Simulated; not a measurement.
# SrC₂: electron bands

SrC₂, tetragonal, space group I4/mmm (No. 139); a = 4.114 Å and c = 6.766 Å. The plot shows bands computed with PBEsol (a plane-wave cutoff of 420 eV and 10 × 10 × 10 k-points). Dots are the computed points. Zero is the top of the valence band.

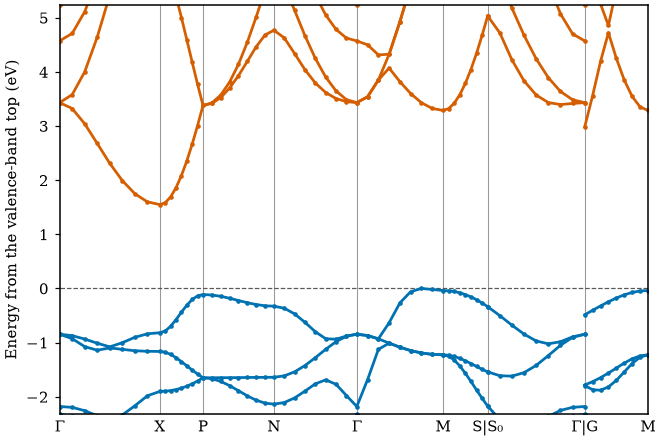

**Where on the path does the valence band peak?** Between M and Γ (about 25 % of the way from M).

**Where does the lowest empty state lie?** At X.

**Is the gap on this path direct, and how large is it?** Indirect, 1.55 eV; the smallest vertical gap is 2.37 eV.

PBEsol as a rule gives too small a gap, so the measured one is probably larger.

Cost of the run (SCF, dense-mesh levels and bands, from a saved state, PBEsol, SrC2, 3 atoms, k-mesh 10×10×10, cutoff 420 eV, dense mesh 14×14×14): 3 s of wall time on 4 threads of Arm Neoverse V2, shared host. The earlier runs whose files it reads are not counted.
